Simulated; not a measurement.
# TiAl (Pm-3m): following an unstable mode

Which phase does TiAl (Pm-3m) fall into along its unstable mode, and how much energy does it gain?

Method: DFT LDA, scalar-relativistic, plane waves, PAW.

The database entry behind the starting cell lists a temperature of 1381 K, so it need not match the best structure at ambient conditions.

## Step 1: The starting structure

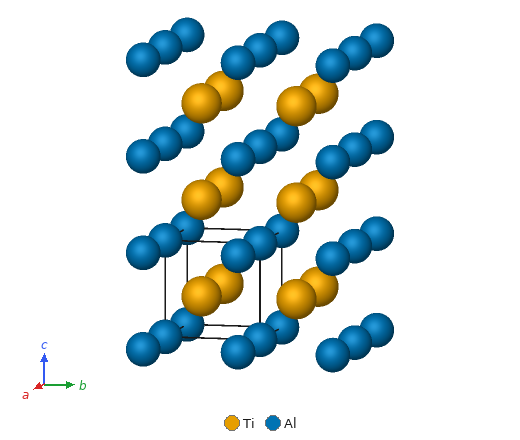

Start, viewed slightly off an axis; titanium orange, aluminium blue. 2×2×3 cells are drawn. Some periodic images of atoms are drawn too.

## Step 2: The dispersion

The cell comes from relaxations at this level that are not shown. Stability and thermal properties need the whole zone. Linear response on a 4×4×4 q mesh gives force constants as far as a supercell of that size would.

File input.yaml:

```yaml
crystal:
  lattice:
    - [3.1242198621, 0.0, 0.0]
    - [0.0, 3.1242198621, 0.0]
    - [0.0, 0.0, 3.1242198621]
  atoms:
    - { symbol: Ti, position: [0.5, 0.5, 0.5] }
    - { symbol: Al, position: [0.0, 0.0, 0.0] }
kpoints:
  mp_grid: { grid: [16, 16, 16] }
hamiltonian:
  xc: lda
scf:
  occupations: { method: methfessel_paxton, width: 0.2 }
output:
  eigenvalues: true
phonons:
  method: dfpt
  qmesh: [4, 4, 4]
  temperatures: { t_max: 1000, t_step: 50 }
  qpath:
    path:
      - [[0.0, 0.0, 0.0], [0.0, 0.5, 0.0], [0.5, 0.5, 0.0], [0.0, 0.0, 0.0], [0.5, 0.5, 0.5], [0.0, 0.5, 0.0]]
      - [[0.5, 0.5, 0.5], [0.5, 0.5, 0.0]]
    npoints: 10
```

The run is started by

```
> dft run input.yaml --threads 4 --pin off --max-ram 7168MiB --backend cpu --events-out ev --progress --plain --runs-dir out
```

Numbers of over 12 decimals in the logs are rounded to 6 here.

Output:

```text
Engine: dft, aarch64-unknown-linux-gnu
Pseudopotentials: kind: paw
Pseudopotential: Ti, paw, valence charge 12, recommended cutoff 420 eV (normal), Ti.paw
Pseudopotential: Al, paw, valence charge 3, recommended cutoff 420 eV (normal), Al.paw
Functional definition: SPW92
  exchange = slater_x
  correlation = pw_c
Crystal: 2 atoms, lattice volume = 30.495 Å³
Basis set: ecut = 420 eV, 619 PW (Γ), exchange–correlation on 48×48×48 points (8 copies of the dense FFT grid, shifted against one another)
Bands: 12, of which v1, the nominal top of the filled ones, is band 8 counted from 1 (7 counted from 0)
Symmetry: 48 space group operations
k-points: 165 of 4096
Non-local potential: Ti, projectors of the file, l = 0: 3, l = 1: 2, l = 2: 3, l = 3: 1
Non-local potential: Al, projectors of the file, l = 0: 2, l = 1: 2, l = 2: 1
PAW form: soft (Blöchl's): semilocal exchange-correlation on the pseudo side does not see the compensation charge
PAW frozen core: Ti, regenerated for the run's functional, and the local potential with it (the file was generated under x = pbe(κ = 0.804, μ = 0.219515), c = pbe(β = 0.066725))
PAW frozen core: Al, regenerated for the run's functional, and the local potential with it (the file was generated under x = pbe(κ = 0.804, μ = 0.219515), c = pbe(β = 0.066725))
PAW one-centre angular grid: Ti, 590 points (default); XC on 64 Gauss nodes
PAW one-centre angular grid: Al, 110 points (default); XC on 64 Gauss nodes
Initial density: superposition of atomic densities (neutral atoms: chi_scale 0, normalization atom), corrected by the library's trained network
Initial wavefunctions: pseudopotential atomic-orbital guess
Functional: x = slater, c = lda
SCF iter   1: F=—  HF=-2963.745154 eV  |F-HF|=—  |Δ(HF+E_count)|=         —  Δρ=8.54e-3  dr2=3.36e-2  ethr=1.77e-3  ⟨swp⟩=5.0  Hψ=10186  notcnv=0
preconditioner: auto → none  [metal: Δε(μ)=0.009 eV  Ē_g=5.461 eV  σ=0.200 eV  W_gap=0.04  n_scr=6 (ndim 8)  ℏωp=17.8 eV  f_vac=0.000  D(μ)=2.51/eV (n_scr^D=26)  sad-step TF]
SCF iter   2: F=—  HF=-2963.741270 eV  |F-HF|=—  |Δ(HF+E_count)|=   3.88e-3  S|Δr|=    0.00e0  Δρ=5.92e-3  dr2=1.77e-2  ethr=2.24e-4  ⟨swp⟩=1.0  Hψ=3300  notcnv=0
SCF iter   3: F=—  HF=-2963.737111 eV  |F-HF|=—  |Δ(HF+E_count)|=   4.16e-3  S|Δr|=    0.00e0  Δρ=5.34e-4  dr2=2.65e-5  ethr=1.18e-4  ⟨swp⟩=2.0  Hψ=2302  notcnv=0
SCF iter   4: F=—  HF=-2963.737129 eV  |F-HF|=—  |Δ(HF+E_count)|=   1.74e-5  S|Δr|=    0.00e0  Δρ=5.48e-5  dr2=7.93e-7  ethr=1.77e-7  ⟨swp⟩=2.4  Hψ=2932  notcnv=0
SCF iter   5: F=—  HF=-2963.737127 eV  |F-HF|=—  |Δ(HF+E_count)|=   1.85e-6  S|Δr|=    0.00e0  Δρ=1.33e-5  dr2=4.66e-8  ethr=5.28e-9  ⟨swp⟩=2.5  Hψ=3227  notcnv=0
SCF iter   6: F=—  HF=-2963.737127 eV  |F-HF|=—  |Δ(HF+E_count)|=   1.54e-8  S|Δr|=    0.00e0  Δρ=1.06e-6  dr2=6.30e-10  ethr=3.11e-10  ⟨swp⟩=2.3  Hψ=3157  notcnv=0
SCF iter   7: F=—  HF=-2963.737127 eV  |F-HF|=—  |Δ(HF+E_count)|=  2.01e-10  S|Δr|=    0.00e0  Δρ=1.51e-7  dr2=1.04e-11  ethr=4.20e-12  ⟨swp⟩=2.1  Hψ=2509  notcnv=0
SCF iter   8: F=-2963.737127 eV  HF=-2963.737127 eV  |F-HF|=1.82e-12  |Δ(HF+E_count)|=  1.82e-12  S|Δr|=    0.00e0  Δρ=1.26e-8  dr2=7.71e-14  ethr=1.00e-12  ⟨swp⟩=4.6  Hψ=6135  notcnv=0
the search or the solves at the SCF's close seem to have found levels that the self-consistency loop had missed (the run counts 1). By its estimate they hold under 1e-12 electrons; where the run keeps them, the occupations were computed again with them
SCF 1 converged in 8 iterations: F = -2963.737127 eV  dr2 = 7.71e-14
  greatest PAW one-centre occupation: 0.999 electrons in one spin orbital (limit 2), on the Ti atom at site 0 (counted from 0), in its partial waves of l = 0
phonons: the bands overlap, so this run is a metal and interpolates without the dipole-dipole term. If the crystal is really an insulator or semiconductor, its LO-TO splitting is missing
NSCF: frozen V_eff on 165 k-points
NSCF: frozen V_eff on 405 k-points
DFPT response loops at q = (0, 0, 0) (fractional): preconditioner auto → Kerker (q_TF=auto, 2.424 Å⁻¹) (partly filled bands, converged f_vac=0.000); β = 1.00, the filter's whole step (`scf.mixing.beta` (0.50) is not read by the response loops under this deck's `scf.mixing.preconditioner`; to damp them name `kerker` or `kerker_dos`, under which they read `scf.mixing.beta`, and type it under 1.00, their step now; both keys bind the ground state too); Broyden in place of MSR1
NSCF: frozen V_eff on 2592 k-points
DFPT response loops at q = (0, 0, 0.25) (fractional): mixed as the last ones told, above
NSCF: frozen V_eff on 1458 k-points
DFPT response loops at q = (0, 0, -0.5) (fractional): mixed as the last ones told, above
NSCF: frozen V_eff on 4608 k-points
DFPT response loops at q = (0, 0.25, 0.25) (fractional): mixed as the last ones told, above
NSCF: frozen V_eff on 2592 k-points
DFPT response loops at q = (0, 0.25, -0.5) (fractional): mixed as the last ones told, above
NSCF: frozen V_eff on 1458 k-points
DFPT response loops at q = (0, -0.5, -0.5) (fractional): mixed as the last ones told, above
NSCF: frozen V_eff on 4352 k-points
DFPT response loops at q = (0.25, 0.25, 0.25) (fractional): mixed as the last ones told, above
NSCF: frozen V_eff on 4608 k-points
DFPT response loops at q = (0.25, 0.25, -0.5) (fractional): mixed as the last ones told, above
NSCF: frozen V_eff on 2592 k-points
DFPT response loops at q = (0.25, -0.5, -0.5) (fractional): mixed as the last ones told, above
NSCF: frozen V_eff on 810 k-points
DFPT response loops at q = (-0.5, -0.5, -0.5) (fractional): mixed as the last ones told, above
SCF converged after 8 iterations
Stability not checked: this state was not tested for a lower state beside it, because cold or Methfessel-Paxton smearing, or corrected tetrahedra, fill the levels in a way that the test cannot read (fill_not_monotonic; see scf.lower_state_search)
Free energy (F): -2963.737127 eV
Harris-Foulkes:  -2963.737127 eV  (|F-HF|=1.82e-12)
Internal energy: -2963.734004 eV  (E = F + TS)
E sigma→0 (E₀):  -2963.736346 eV
Entropy (-TS):   -0.003122 eV (-1.561 meV/atom)
Fermi energy:    11.874417 eV
--- Per-component energies (eV) ---
  E_band       = -152.902420
  E_kinetic    = 298.568270
  E_local      = -999.562513  (includes V_loc(G=0)·N_el)
  E_nonlocal   = 24.134954
  E_hartree    = 426.655434
  E_xc         = -137.244378
  E_vxc        = -152.529179  (∫ρ·V_xc dr)
  E_paw        = -1443.199509  (= ΣΔE_a)
  E_vpaw       = -176.824910  (= ΣTr[D̂ρ^β])
  E_aug_tail   = 0.000099  (compensation charges beyond the density's cutoff)
  E_ewald      = -1133.468028
  E_core_change = 0.381667  (= ΣΔE_core)
  E_smearing   = -0.003122  (= −TS)
  E_closure    = 0.000000  (closes the sum)
  Σ components = -2963.737127   (vs F -2963.737127, Δ=0.00e0)
--- Band table (eV; the first three rows and the last of 165) ---
  k-point 0: bands = [... 4 lower, 2.4397, 10.3302, 10.3302, 13.7448, 13.7448, 13.7448, 16.5422, 16.5422]
  k-point 1: bands = [... 4 lower, 2.5050, 10.3038, 10.3600, 13.6278, 13.6278, 13.7531, 16.2658, 16.7047]
  k-point 2: bands = [... 4 lower, 2.6995, 10.1963, 10.4468, 13.3439, 13.3439, 13.7768, 15.6783, 17.1271]
  k-point 164: bands = [... 4 lower, 8.6310, 8.6310, 8.6310, 12.7342, 14.8850, 14.8850, 15.0034, 15.0034]
--- Phonons (Γ-DFPT): 2 representative perturbations + reference (Σ response iterations 6) ---
  ASR residual: 4.707e-6 → 0.000e0 eV/Å²; symmetrization residual: 4.220e-7 eV/Å²
  ASR residual per site (eV/Å²): 4.71e-6 3.95e-7
  Γ frequencies (cm⁻¹): 0.00 0.00 0.00 327.68 327.68 327.68
--- Phonons (arbitrary-q DFPT): 10 irreducible q on the 4×4×4 mesh ---
  q = [0.0000, 0.0000, 0.0000] (star 1, of the zone-centre solve; hermiticity 1.24e-7, symmetrization 2.69e-13): -0.00 -0.00 0.00 327.68 327.68 327.68
  q = [0.0000, 0.0000, 0.2500] (star 6, 4 solved perturbations in 4032 linear systems a pass and spin channel, the states on 1296 of 4096 k-point pairs; hermiticity 1.93e-7, symmetrization 6.32e-13): 113.09 113.09 129.64 310.20 310.20 310.26
  q = [0.0000, 0.0000, -0.5000] (star 3, 4 solved perturbations in 2268 linear systems a pass and spin channel, the states on 729 of 4096 k-point pairs; hermiticity 3.77e-14, symmetrization 5.90e-13): 209.06 209.06 216.61 265.46 268.49 268.49
  q = [0.0000, 0.2500, 0.2500] (star 12, 4 solved perturbations in 7056 linear systems a pass and spin channel, the states on 2304 of 4096 k-point pairs; hermiticity 3.97e-7, symmetrization 1.43e-14): -77.91 151.05 217.13 272.79 302.25 347.34
  q = [0.0000, 0.2500, -0.5000] (star 12, 6 solved perturbations on 1296 of 4096 k-point pairs; hermiticity 2.17e-7, symmetrization 8.16e-15): 69.52 108.54 211.79 276.46 329.04 331.79
  q = [0.0000, -0.5000, -0.5000] (star 3, 4 solved perturbations in 2268 linear systems a pass and spin channel, the states on 729 of 4096 k-point pairs; hermiticity 4.61e-7, symmetrization 3.90e-14): -126.94 -126.94 215.58 288.64 350.10 350.10
  q = [0.2500, 0.2500, 0.2500] (star 8, 2 solved perturbations on 2176 of 4096 k-point pairs; hermiticity 1.29e-7, symmetrization 6.13e-13): 105.27 105.27 187.67 305.12 321.27 321.27
  q = [0.2500, 0.2500, -0.5000] (star 12, 4 solved perturbations in 7056 linear systems a pass and spin channel, the states on 2304 of 4096 k-point pairs; hermiticity 2.92e-7, symmetrization 6.75e-13): 109.63 112.85 215.14 268.06 327.05 336.02
  q = [0.2500, -0.5000, -0.5000] (star 6, 4 solved perturbations in 4032 linear systems a pass and spin channel, the states on 1296 of 4096 k-point pairs; hermiticity 1.57e-8, symmetrization 2.55e-13): 61.78 61.78 225.08 266.35 320.99 320.99
  q = [-0.5000, -0.5000, -0.5000] (star 1, 2 solved perturbations on 405 of 4096 k-point pairs; hermiticity 1.12e-13, symmetrization 2.94e-12): 195.44 195.44 195.44 244.64 244.64 244.64
  sum rule: each row above includes the acoustic sum rule's correction from the zone centre's row sums; it moved no ω² by more than (0.16 cm⁻¹)²
  mesh force constants: q→R imaginary residual 4.30e-18; ASR residual 4.707e-6 → 0.000e0 eV/Å²; symmetrization residual 3.553e-15 eV/Å²
  interpolated dispersion: 62 rows × 6 modes
  density of states and harmonic sums: on the 20×20×20 q-mesh, interpolated from the force constants of a 4×4×4 supercell (no non-analytic term)
  largest difference from the sums on the solved wave vectors: F 1.14e-2 eV, S 2.19e-5 and C_V 1.05e-5 eV/K
  zero-point energy: 0.080692 eV/cell   skipped modes (ω ≤ 0): 135, of them read as no rigid motion or as one in doubt: 132 (4.498e-1 modes/cell left out, lowest -126.94 cm⁻¹)   left out of the sums: 7.50e-2 of the cell's modes: C_V's classical limit lies that fraction below 3 k_B per atom; for a crystal, a wire or a layer, F and S can be off by more, and a phonons.interpolated_qmesh denser along its periods is the remedy for the sampling
```

The job ended after 4.7 min (4 threads of Arm Neoverse V2, shared host; peak memory 2.2 GiB; 18 min of CPU time).

Numbers from this step:

```
volume per atom                                         : 15.25 Å³
gap on the k-mesh                                       : 0 eV
sum-rule residual before enforcement                    : 4.71e-6 eV/Å²
lowest frequency on the path                            : -126.9 cm⁻¹
point group                                             : m-3m
highest frequency on the path or at a solved wavevector : 352.6 cm⁻¹
highest optical mode at the zone centre (no LO-TO term) : 327.7 cm⁻¹
lowest optical zone-centre mode                         : 327.7 cm⁻¹
lowest mode on the q mesh (acoustic modes at Γ apart)   : -126.9 cm⁻¹
```

Frequencies (cm⁻¹) solved at each irreducible wavevector; negative means imaginary. Frequencies by wavevector, by row:

```
q in reciprocal lattice units  star  mode 1  mode 2  mode 3  mode 4  mode 5  mode 6
                        0 0 0     1       0       0       0   327.7   327.7   327.7
                     0 0 0.25     6   113.1   113.1   129.6   310.2   310.2   310.3
                     0 0 -0.5     3   209.1   209.1   216.6   265.5   268.5   268.5
                  0 0.25 0.25    12   -77.9   151.1   217.1   272.8   302.2   347.3
                  0 0.25 -0.5    12    69.5   108.5   211.8   276.5     329   331.8
                  0 -0.5 -0.5     3  -126.9  -126.9   215.6   288.6   350.1   350.1
               0.25 0.25 0.25     8   105.3   105.3   187.7   305.1   321.3   321.3
               0.25 0.25 -0.5    12   109.6   112.8   215.1   268.1   327.1     336
               0.25 -0.5 -0.5     6    61.8    61.8   225.1   266.4     321     321
               -0.5 -0.5 -0.5     1   195.4   195.4   195.4   244.6   244.6   244.6
```

Interpolated from a 4×4×4 q mesh. The phonon branches at the labelled points (cm⁻¹):

```
    point  branch 1  branch 2  branch 3  branch 4  branch 5  branch 6
        Γ         0         0         0       328       328       328
        X       209       209       217       266       268       268
        M      -127      -127       216       289       350       350
        Γ         0         0         0       328       328       328
        R       195       195       195       245       245       245
        X       209       209       217       266       268       268
jump to R       195       195       195       245       245       245
        M      -127      -127       216       289       350       350
```

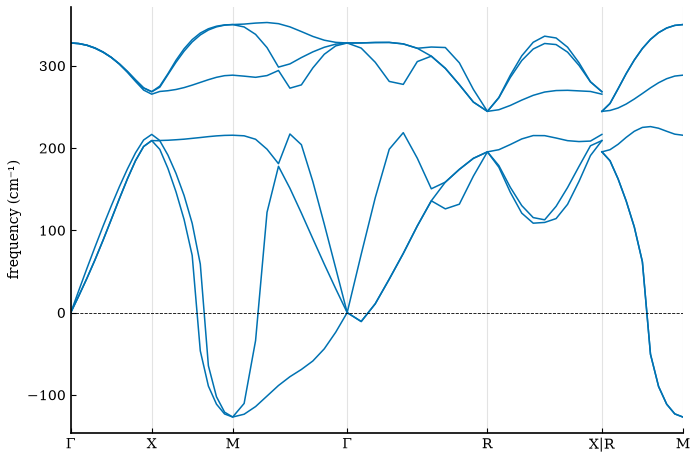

Phonon branches along the path.

Symmetry leaves 10 wavevectors to solve. The lowest mode among them, the acoustic zeros apart, lies at q = (0, -0.5, -0.5) and is imaginary, 126.9i cm⁻¹, so the energy falls along it.

## Step 3: The mode frozen in, largest atomic shift 0 Å

The mode followed lies at q = (0, 0.25, 0.25) with frequency 77.9i cm⁻¹, one of the unstable modes though not the softest. At small amplitude the distorted cell has space group no. 51 by a symmetry search on the positions. The undistorted cell that holds it gives the zero of energy on the same k mesh.

System of this step: TiAl. The structure is cubic, space group Pm-3m (No. 221). Conventional cell: a = 3.124 Å, b = 3.124 Å, c = 3.124 Å, α = 90.00°, β = 90.00°, γ = 90.00°. Nearest to Ti lie 8 Al at 2.71 Å. Al has 8 Ti at 2.71 Å nearest. Farther neighbours are not listed.

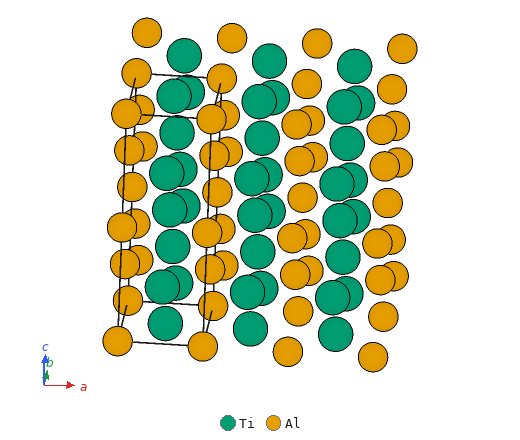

The cell of this step (titanium teal, aluminium orange). 3×2×1 cells are drawn. Some periodic images of atoms are drawn too.

File input.yaml:

```yaml
crystal:
  lattice:
    - [3.1242198621, 0.0, 0.0]
    - [0.0, 3.1242198621, -3.1242198621]
    - [0.0, 6.2484397242, 6.2484397242]
  atoms:
    - { symbol: Ti, position: [0.5, 0.0, 0.25] }
    - { symbol: Ti, position: [0.5, 0.5, 0.5] }
    - { symbol: Ti, position: [0.5, 0.0, 0.75] }
    - { symbol: Ti, position: [0.5, 0.5, 0.0] }
    - { symbol: Al, position: [0.0, 0.5, 0.25] }
    - { symbol: Al, position: [0.0, 0.0, 0.5] }
    - { symbol: Al, position: [0.0, 0.5, 0.75] }
    - { symbol: Al, position: [0.0, 0.0, 0.0] }
kpoints:
  mp_grid: { grid: [12, 8, 4] }
hamiltonian:
  xc: lda
scf:
  occupations: { method: methfessel_paxton, width: 0.2 }
output:
  forces: true
  stress: true
  eigenvalues: true
```

Output:

```text
[...]
Crystal: 8 atoms, lattice volume = 121.979 Å³
Basis set: ecut = 420 eV, 2405 PW (Γ)
Bands: 38, of which v1, the nominal top of the filled ones, is band 30 counted from 1 (29 counted from 0)
Symmetry: 32 space group operations
[...]
k-points: 105 of 384
[...]
k-point 0: bands = [... 26 lower, 10.3303, 10.3319, 10.3641, 11.9609, 11.9609, 12.5650, 12.5650, 12.7222, ... 12 higher]
  k-point 1: bands = [... 26 lower, 10.3113, 10.3598, 10.9647, 11.8119, 12.2744, 12.5597, 12.6015, 12.6069, ... 12 higher]
  k-point 2: bands = [... 26 lower, 10.4021, 10.4021, 11.5269, 11.5269, 12.5596, 12.5596, 12.7272, 12.7272, ... 12 higher]
  k-point 104: bands = [... 26 lower, 9.8920, 9.8920, 11.2872, 11.2872, 11.2872, 11.2872, 12.8040, 12.8040, ... 12 higher]
[key lines of the parts left out:]
SCF converged after 6 iterations
Free energy (F): -11854.945390 eV
Fermi energy:    11.875776 eV
P = ⅓ Tr σ = -0.0114 GPa (-0.114 kbar)
```

The job ended after 7.5 s (4 threads; peak memory 0.71 GiB; 29 s of CPU time).

This step gave:

```yaml
pressure: -0.01137 GPa
energy_from_the_undistorted_cell: 0 meV/atom
```

The run ends at a pressure of -0.01 GPa.

## Step 4: The mode frozen in, largest atomic shift 0.6 Å

The atoms are moved along the unstable eigenvector, the largest shift by 0.6 Å, with the cell fixed.

input.yaml, the sections that differ from step 3:

```yaml
crystal:
  lattice:
    - [3.1242198621, 0.0, 0.0]
    - [0.0, 3.1242198621, -3.1242198621]
    - [0.0, 6.2484397242, 6.2484397242]
  atoms:
    - { symbol: Ti, position: [0.5, 0.0, 0.25] }
    - { symbol: Ti, position: [0.5, 0.3723321358, 0.5] }
    - { symbol: Ti, position: [0.5, 0.0, 0.75] }
    - { symbol: Ti, position: [0.5, 0.6276678642, 0.0] }
    - { symbol: Al, position: [0.0, 0.5, 0.25] }
    - { symbol: Al, position: [0.0, -0.1357984033, 0.5] }
    - { symbol: Al, position: [0.0, 0.5, 0.75] }
    - { symbol: Al, position: [0.0, 0.1357984033, 0.0] }
# kpoints, hamiltonian, scf, output: as in step 3
```

Output:

```text
[...]
Crystal: 8 atoms, lattice volume = 121.979 Å³
Basis set: ecut = 420 eV, 2405 PW (Γ)
Bands: 38, of which v1, the nominal top of the filled ones, is band 30 counted from 1 (29 counted from 0)
Symmetry: 8 space group operations
[...]
k-points: 105 of 384
[...]
k-point 0: bands = [... 26 lower, 10.6512, 10.7618, 11.0028, 11.8313, 11.8691, 12.4239, 12.5236, 12.8213, ... 4 higher]
  k-point 1: bands = [... 26 lower, 10.6146, 10.8002, 11.2968, 11.8090, 12.1213, 12.4144, 12.4662, 12.8382, ... 4 higher]
  k-point 2: bands = [... 26 lower, 10.7055, 10.7055, 11.6584, 11.6584, 12.4158, 12.4158, 12.6842, 12.6842, ... 4 higher]
  k-point 104: bands = [... 26 lower, 9.9824, 9.9824, 11.3267, 11.3267, 11.7199, 11.7199, 11.9532, 11.9532, ... 4 higher]
[key lines of the parts left out:]
SCF converged after 7 iterations
Free energy (F): -11855.282508 eV
Fermi energy:    11.660979 eV
P = ⅓ Tr σ = 1.0818 GPa (10.818 kbar)
```

The job ended after 5.8 s (4 threads; peak memory 0.65 GiB; 23 s of CPU time).

This step gave:

```yaml
pressure: 1.082 GPa
energy_from_the_undistorted_cell: -42.47 meV/atom
```

The energy, extrapolated to zero smearing, is -42.47 meV/atom against the undistorted cell.

The run ends at a pressure of 1.08 GPa, with forces up to 0.21 eV/Å.

## Step 5: Energy along the mode, all amplitudes (two of the runs are shown above)

An imaginary frequency means negative curvature, so the energy should fall and then rise again as anharmonic terms take over.

This step gave:

| Quantity | Value |
| --- | --- |
| depth at the lowest point sampled | 42.47 meV/atom |
| largest atomic shift at that point | 0.6 Å |

The energy from the parent by largest atomic shift:

```
largest atomic shift (Å)  energy from the parent (meV/atom)
                   0.000                                  0
                   0.040                             -0.306
                   0.080                              -1.25
                   0.140                              -3.99
                   0.220                              -10.3
                   0.320                              -21.1
                   0.450                              -34.9
                   0.600                              -42.5
```

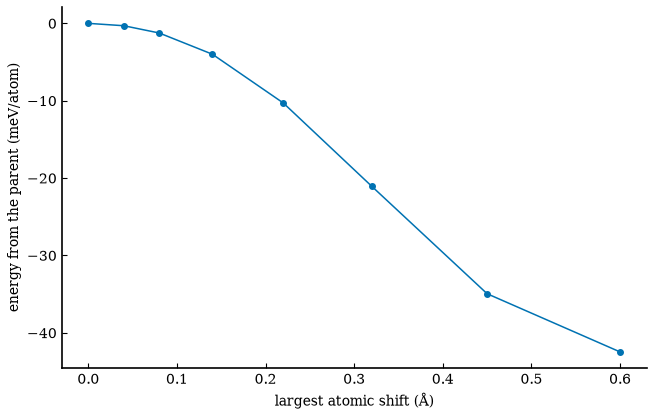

Energy from the parent against largest atomic shift.

Displacement at unit largest shift by atom:

```
atom  x (Å)   y (Å)   z (Å)   size
 Ti1  0.000   0.000   0.000  0.000
 Ti2  0.000  -0.665   0.665  0.940
 Ti3  0.000   0.000   0.000  0.000
 Ti4  0.000   0.665  -0.665  0.940
 Al5  0.000   0.000   0.000  0.000
 Al6  0.000  -0.707   0.707  1.000
 Al7  0.000   0.000   0.000  0.000
 Al8  0.000   0.707  -0.707  1.000
```

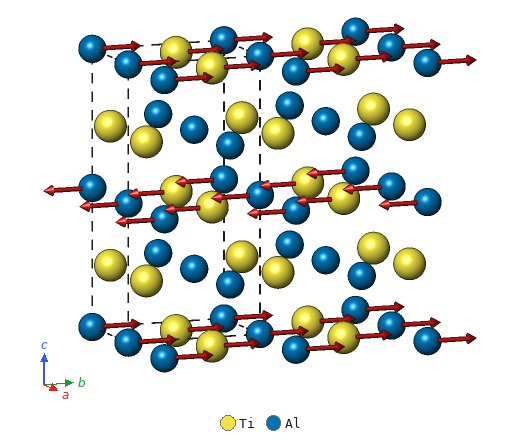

Displacement at unit largest shift as arrows, the longest 1.000 Å. 2×2×1 cells are drawn. Some periodic images of atoms are drawn too.

The lowest of the steps tried is the last one, at 0.6 Å, 42.5 meV/atom below the parent; the bottom of the well need not coincide with a step.

[end of part 1 of 3]

[Logs are printed without paths, hosts, clocks, repeated set-up lines and the standing remarks that a program may print on its own settings, such as how far it seeks lower states.]

[Hosts, paths, dates, database ids (printed as entryN), source tags and the programs' standing remarks are cut or masked in the printed files.]
